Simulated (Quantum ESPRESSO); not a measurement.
# Monolayer GaS: surface electronic structure

Aim: the bands that angle-resolved photoemission would see on monolayer GaS, and the vacuum level.

Main program and level: Quantum ESPRESSO 7.5; DFT, PBE, plane waves, ultrasoft GBRV pseudopotentials, scalar-relativistic, in the first sound run; inputs show where later runs differ.

## Step 1: Set-up

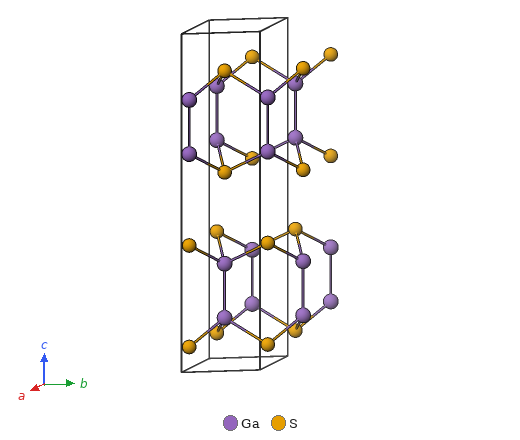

The cell as given, slightly off an axis (gallium purple, sulfur orange). 2×2×1 cells are drawn.

## Step 2: The crystal that the slab is cut from: self-consistent run

The crystal itself, as given and without relaxation, is the reference for what the surface changes.

scf.in

```
&control
  calculation = 'scf'
  prefix = 'pes'
  outdir = './tmp'
  pseudo_dir = './pp'
  tprnfor = .true.
  tstress = .true.
/
&system
  ibrav = 0
  nat = 8
  ntyp = 2
  ecutwfc = 40.0
  ecutrho = 200.0
  occupations = 'smearing'
  nbnd = 62
  smearing = 'fd'
  degauss = 0.00147
/
&electrons
  conv_thr = 8e-09
  mixing_beta = 0.5
  electron_maxstep = 120
/
ATOMIC_SPECIES
Ga 69.7230 ga_pbe_v1.4.uspp.F.UPF
S 32.0600 s_pbe_v1.4.uspp.F.UPF
CELL_PARAMETERS angstrom
 3.585000000 0.000000000 0.000000000
 -1.792500000 3.104701073 0.000000000
 0.000000000 0.000000000 15.500000000
ATOMIC_POSITIONS crystal
Ga 0.666666667 0.333333333 0.830000000
Ga 0.333333333 0.666666667 0.330000000
Ga 0.666666667 0.333333333 0.670000000
Ga 0.333333333 0.666666667 0.170000000
S 0.666666667 0.333333333 0.400000000
S 0.333333333 0.666666667 0.900000000
S 0.666666667 0.333333333 0.100000000
S 0.333333333 0.666666667 0.600000000
K_POINTS automatic
12 12 2 0 0 0
```

Started as:

```bash
OMP_NUM_THREADS=1 mpirun -n 8 pw.x -nk 8 -in scf.in > scf.out
```

What it wrote:

```text
Program PWSCF v.7.5 starts

     This program is part of the open-source Quantum ESPRESSO suite
     for quantum simulation of materials; please cite
         "P. Giannozzi et al., J. Phys.:Condens. Matter 21 395502 (2009);
         "P. Giannozzi et al., J. Phys.:Condens. Matter 29 465901 (2017);
         "P. Giannozzi et al., J. Chem. Phys. 152 154105 (2020);
          URL
     in publications or presentations arising from this work. More details at

     Parallel version (MPI & OpenMP), running on       8 processor cores
     Number of MPI processes:                 8
     Threads/MPI process:                     1

     MPI processes distributed on     1 nodes
     189495 MiB available memory on the printing compute node when the environment starts

     Current dimensions of program PWSCF are:
     Max number of different atomic species (ntypx) = 10
     Max number of k-points (npk) =  40000
     Max angular momentum in pseudopotentials (lmaxx) =  4
     Message from routine setup:
     using ibrav=0 with symmetry is DISCOURAGED, use correct ibrav instead

     K-points division:     npool     =       8
     Subspace diagonalization in iterative solution of the eigenvalue problem:
     a serial algorithm will be used

     G-vector sticks info
     --------------------
     sticks:   dense  smooth     PW     G-vecs:    dense   smooth      PW
     Sum         637     511    151                55679    39891    6599

     Using Slab Decomposition

     bravais-lattice index     =            0
     lattice parameter (alat)  =       6.7747  a.u.
     unit-cell volume          =    1164.2259 (a.u.)^3
     number of atoms/cell      =            8
     number of atomic types    =            2
     number of electrons       =       100.00
     number of Kohn-Sham states=           62
     kinetic-energy cutoff     =      40.0000  Ry
     charge density cutoff     =     200.0000  Ry
     scf convergence threshold =      8.0E-09
     mixing beta               =       0.5000
     number of iterations used =            8  plain     mixing
     Exchange-correlation=  SLA  PW   PBX  PBC
                           (   1   4   3   4   0   0   0)

     celldm(1)=   6.774668  celldm(2)=   0.000000  celldm(3)=   0.000000
     celldm(4)=   0.000000  celldm(5)=   0.000000  celldm(6)=   0.000000

     crystal axes: (cart. coord. in units of alat)
               a(1) = (   1.000000   0.000000   0.000000 )
               a(2) = (  -0.500000   0.866025   0.000000 )
               a(3) = (   0.000000   0.000000   4.323570 )

     reciprocal axes: (cart. coord. in units 2 pi/alat)
               b(1) = (  1.000000  0.577350 -0.000000 )
               b(2) = (  0.000000  1.154701  0.000000 )
               b(3) = (  0.000000 -0.000000  0.231290 )

     PseudoPot. # 1 for Ga read from file:
     ./pp/ga_pbe_v1.4.uspp.F.UPF
     Pseudo is Ultrasoft + core correction, Zval = 19.0
     Generated by new atomic code, or converted to UPF format
     Using radial grid of  871 points,  6 beta functions with:
                l(1) =   0
                l(2) =   0
                l(3) =   1
                l(4) =   1
                l(5) =   2
                l(6) =   2
     Q(r) pseudized with  8 coefficients,  rinner =    1.250   1.250   1.250
                                                       1.250   1.250

     PseudoPot. # 2 for S  read from file:
     ./pp/s_pbe_v1.4.uspp.F.UPF
     Pseudo is Ultrasoft + core correction, Zval =  6.0
     Generated by new atomic code, or converted to UPF format
     Using radial grid of  907 points,  6 beta functions with:
                l(1) =   0
                l(2) =   0
                l(3) =   1
                l(4) =   1
                l(5) =   2
                l(6) =   2
     Q(r) pseudized with  8 coefficients,  rinner =    1.300   1.300   1.300
                                                       1.300   1.300

     atomic species   valence    mass     pseudopotential
     Ga               19.00    69.72300     Ga( 1.00)
     S                 6.00    32.06000     S ( 1.00)

     24 Sym. Ops., with inversion, found (12 have fractional translation)

   Cartesian axes

     site n.     atom                  positions (alat units)
         1        Ga     tau(   1) = (   0.5000000   0.2886751   3.5885635  )
         2        Ga     tau(   2) = (  -0.0000000   0.5773503   1.4267782  )
         3        Ga     tau(   3) = (   0.5000000   0.2886751   2.8967922  )
         4        Ga     tau(   4) = (  -0.0000000   0.5773503   0.7350070  )
         5        S      tau(   5) = (   0.5000000   0.2886751   1.7294282  )
         6        S      tau(   6) = (  -0.0000000   0.5773503   3.8912134  )
         7        S      tau(   7) = (   0.5000000   0.2886751   0.4323570  )
         8        S      tau(   8) = (  -0.0000000   0.5773503   2.5941423  )

     number of k points=    38  Fermi-Dirac smearing, width (Ry)=  0.0015
                       cart. coord. in units 2pi/alat
        k(    1) = (   0.0000000   0.0000000   0.0000000), wk =   0.0069444
        k(    2) = (   0.0000000   0.0000000  -0.1156452), wk =   0.0069444
        k(    3) = (   0.0000000   0.0962250   0.0000000), wk =   0.0416667
        k(    4) = (   0.0000000   0.0962250  -0.1156452), wk =   0.0416667
        k(    5) = (   0.0000000   0.1924501   0.0000000), wk =   0.0416667
        k(    6) = (   0.0000000   0.1924501  -0.1156452), wk =   0.0416667
        k(    7) = (   0.0000000   0.2886751   0.0000000), wk =   0.0416667
        k(    8) = (   0.0000000   0.2886751  -0.1156452), wk =   0.0416667
        k(    9) = (   0.0000000   0.3849002   0.0000000), wk =   0.0416667
        k(   10) = (   0.0000000   0.3849002  -0.1156452), wk =   0.0416667
        k(   11) = (   0.0000000   0.4811252   0.0000000), wk =   0.0416667
        k(   12) = (   0.0000000   0.4811252  -0.1156452), wk =   0.0416667
        k(   13) = (   0.0000000  -0.5773503   0.0000000), wk =   0.0208333
        k(   14) = (   0.0000000  -0.5773503  -0.1156452), wk =   0.0208333
        k(   15) = (   0.0833333   0.1443376   0.0000000), wk =   0.0416667
        k(   16) = (   0.0833333   0.1443376  -0.1156452), wk =   0.0416667
[...]
k(   31) = (   0.1666667   0.5773503   0.0000000), wk =   0.0416667
        k(   32) = (   0.1666667   0.5773503  -0.1156452), wk =   0.0416667
        k(   33) = (   0.2500000   0.4330127   0.0000000), wk =   0.0416667
        k(   34) = (   0.2500000   0.4330127  -0.1156452), wk =   0.0416667
        k(   35) = (   0.2500000   0.5292377   0.0000000), wk =   0.0833333
[...]
5.5469   6.9749   8.6175   9.3165   9.8115  10.0196  11.6177  11.6177
    11.7342  11.7342  12.7273  12.7273  12.9228  12.9229

          k = 0.0000 0.0000-0.1156 (  4954 PWs)   bands (ev):

   -87.3144 -87.3144 -87.3144 -87.3144 -87.3133 -87.3133 -87.3133 -87.3133
   -87.2749 -87.2749 -87.2625 -87.2625  -7.9322  -7.9322  -7.7979  -7.7979
    -7.7979  -7.7979  -7.7453  -7.7453  -7.7453  -7.7453  -7.7118  -7.7118
    -7.7118  -7.7118  -7.6970  -7.6970  -7.5741  -7.5741  -7.5741  -7.5741
    -7.1673  -7.1673  -6.7997  -6.7997   0.2339   0.2339   2.8668   2.8668
     5.3742   5.3742   5.3742   5.3742   5.5170   5.5170   5.5170   5.5170
     6.2502   6.2502   9.0579   9.0579   9.8974   9.8974  11.6715  11.6715
    11.6715  11.6715  12.8290  12.8290  12.8290  12.8290

          k = 0.0000 0.0962 0.0000 (  4969 PWs)   bands (ev):

   -87.3145 -87.3145 -87.3145 -87.3143 -87.3134 -87.3133 -87.3133 -87.3133
   -87.2753 -87.2749 -87.2627 -87.2626  -7.9446  -7.9371  -7.8197  -7.8163
[...]
11.7640  11.8652  12.4480  12.7142  12.9459  13.1382

          k = 0.0000 0.0962-0.1156 (  4944 PWs)   bands (ev):

[...]
11.8111  11.8111  12.5878  12.5878  13.0448  13.0449

          k = 0.0000 0.1925 0.0000 (  4942 PWs)   bands (ev):

[...]
11.9641  12.0914  12.1211  12.3600  13.5242  13.6741

          k = 0.0000 0.1925-0.1156 (  4956 PWs)   bands (ev):

[...]
12.1058  12.1058  12.1740  12.1740  13.5990  13.5990

          k = 0.0000 0.2887 0.0000 (  4966 PWs)   bands (ev):

[...]
12.0456  12.1247  12.2494  12.3664  14.1996  14.2577

          k = 0.0000 0.2887-0.1156 (  4994 PWs)   bands (ev):

[...]
11.9586  11.9586  12.3066  12.3066  14.2295  14.2296

          k = 0.0000 0.3849 0.0000 (  4980 PWs)   bands (ev):

[...]
11.6987  11.7480  12.2058  12.4660  14.3544  14.4012

          k = 0.0000 0.3849-0.1156 (  4972 PWs)   bands (ev):

[...]
11.6077  11.6077  12.3258  12.3258  14.2973  14.6205

          k = 0.0000 0.4811 0.0000 (  4988 PWs)   bands (ev):

[...]
11.2665  11.3648  12.1155  12.4612  13.8782  14.3754

          k = 0.0000 0.4811-0.1156 (  5002 PWs)   bands (ev):

[...]
11.3335  11.3335  12.2697  12.2697  14.3608  14.7354

          k = 0.0000-0.5774 0.0000 (  5018 PWs)   bands (ev):

[...]
10.9895  11.2434  12.0757  12.4481  13.6676  14.3455

          k = 0.0000-0.5774-0.1156 (  4976 PWs)   bands (ev):

[...]
11.2466  11.2466  12.2401  12.2401  14.7474  14.7486

          k = 0.0833 0.1443 0.0000 (  4959 PWs)   bands (ev):

[...]
12.0807  12.0881  12.1636  12.5007  12.9029  13.2710

          k = 0.0833 0.1443-0.1156 (  4960 PWs)   bands (ev):

[...]
12.0719  12.0719  12.3626  12.3626  13.0963  13.0963

          k = 0.0833 0.2406 0.0000 (  4963 PWs)   bands (ev):

[...]
k = 0.0833 0.2406-0.1156 (  4972 PWs)   bands (ev):

[...]
k = 0.0833 0.3368 0.0000 (  4975 PWs)   bands (ev):

[...]
k = 0.0833 0.3368-0.1156 (  4970 PWs)   bands (ev):

[...]
k = 0.0833 0.4330 0.0000 (  4975 PWs)   bands (ev):

[...]
k = 0.0833 0.4330-0.1156 (  4970 PWs)   bands (ev):

[...]
k = 0.0833 0.5292 0.0000 (  4988 PWs)   bands (ev):

[...]
k = 0.0833 0.5292-0.1156 (  4984 PWs)   bands (ev):

[...]
k = 0.1667 0.2887 0.0000 (  4973 PWs)   bands (ev):

[...]
k = 0.1667 0.2887-0.1156 (  4970 PWs)   bands (ev):

[...]
k = 0.1667 0.3849 0.0000 (  4965 PWs)   bands (ev):

[...]
k = 0.1667 0.3849-0.1156 (  4954 PWs)   bands (ev):

[...]
k = 0.1667 0.4811 0.0000 (  4981 PWs)   bands (ev):

[...]
k = 0.1667 0.4811-0.1156 (  4974 PWs)   bands (ev):

[...]
k = 0.1667 0.5774 0.0000 (  4994 PWs)   bands (ev):

[...]
k = 0.1667 0.5774-0.1156 (  4974 PWs)   bands (ev):

[...]
k = 0.2500 0.4330 0.0000 (  4953 PWs)   bands (ev):

[...]
k = 0.2500 0.4330-0.1156 (  4972 PWs)   bands (ev):

[...]
12.2911  12.2911  12.8557  12.8557  13.9770  13.9770

          k = 0.2500 0.5292 0.0000 (  4979 PWs)   bands (ev):

[...]
11.6457  12.5138  12.8613  13.1401  13.8061  14.0613

          k = 0.2500 0.5292-0.1156 (  4988 PWs)   bands (ev):

[...]
12.1456  12.1456  12.9885  12.9885  13.9528  13.9528

          k = 0.3333 0.5774 0.0000 (  4977 PWs)   bands (ev):

[...]
5.0305   5.0305   8.7525   9.2779  10.1438  10.1438  11.2321  11.2321
    11.3978  12.6548  13.5795  13.5795  14.4460  14.4461

          k = 0.3333 0.5774-0.1156 (  5004 PWs)   bands (ev):

   -87.3147 -87.3147 -87.3147 -87.3147 -87.3139 -87.3139 -87.3139 -87.3139
   -87.2750 -87.2750 -87.2625 -87.2625  -8.0906  -8.0906  -8.0319  -8.0319
    -7.8388  -7.8388  -7.8020  -7.8020  -7.7170  -7.7170  -7.6909  -7.6909
    -7.6876  -7.6876  -7.6108  -7.6108  -7.5993  -7.5993  -7.4570  -7.4570
    -5.1478  -5.1478  -5.0522  -5.0522  -0.3160  -0.3160   0.4974   0.4974
     2.0548   2.0548   2.4828   2.4828   4.0161   4.0161   4.4263   4.4263
     5.1449   5.1449   8.9803   8.9803  10.0362  10.0362  11.3819  11.3819
    11.9921  11.9921  13.5742  13.5742  14.7015  14.8836

     the Fermi energy is     7.8696 ev

!    total energy              =   -1758.13285059 Ry
     estimated scf accuracy    <          2.0E-09 Ry
     smearing contrib. (-TS)   =      -0.00000000 Ry
     internal energy E=F+TS    =   -1758.13285059 Ry

     The total energy is F=E-TS. E is the sum of the following terms:
     one-electron contribution =   -1778.52270537 Ry
     hartree contribution      =     922.13249302 Ry
     xc contribution           =    -228.03367730 Ry
     ewald contribution        =    -673.70896093 Ry

     convergence has been achieved in  12 iterations

     Forces acting on atoms (cartesian axes, Ry/au):

     atom    1 type  1   force =    -0.00000000    0.00000000   -0.00955140
     atom    2 type  1   force =     0.00000000    0.00000000   -0.00955140
     atom    3 type  1   force =    -0.00000000   -0.00000000    0.00955140
     atom    4 type  1   force =     0.00000000   -0.00000000    0.00955140
     atom    5 type  2   force =     0.00000000    0.00000000    0.00187588
     atom    6 type  2   force =    -0.00000000   -0.00000000    0.00187588
     atom    7 type  2   force =     0.00000000    0.00000000   -0.00187588
     atom    8 type  2   force =    -0.00000000   -0.00000000   -0.00187588

     Total force =     0.019468     Total SCF correction =     0.000532

     Computing stress (Cartesian axis) and pressure

          total   stress  (Ry/bohr**3)                   (kbar)     P=       17.62
   0.00014183  -0.00000000   0.00000000           20.86       -0.00        0.00
  -0.00000000   0.00014183   0.00000000           -0.00       20.86        0.00
   0.00000000  -0.00000000   0.00007568            0.00       -0.00       11.13

     XML data file, charge density, pseudopotentials, collected wavefunctions

     Called by init_run:

     Called by electrons:

     Called by c_bands:

     Called by *egterg:

     Called by h_psi:
                                        0.00s GPU  (     242 calls)

     General routines

     Parallel routines

=------------------------------------------------------------------------------=
   JOB DONE.
=------------------------------------------------------------------------------=
```

It took 41 s on 8 MPI ranks of Arm Neoverse V2, shared host.

Numbers from this step:

| Quantity | Value |
| --- | --- |
| free energy | -23920.6160 eV |
| Fermi energy | 7.870 eV |
| pressure | 1.762 GPa |
| gap on the k-mesh | 1.581 eV |

At this level the gap is 1.58 eV on the k-mesh of the self-consistent run, which can miss the band edges.

(Continued in part 2 of 9.)

[Logs are printed without paths, hosts, clocks, repeated set-up lines and the standing remarks that a program may print on its own settings, such as how far it seeks lower states.]

[Hosts, paths, dates, database ids (printed as entryN), source tags and the programs' standing remarks are cut or masked in the printed files.]

[Maps of the electrostatic potential energy from the unnamed code leave out the sawtooth potential of an applied field or a dipole correction, so their vacuum need not be flat; work functions include it.]
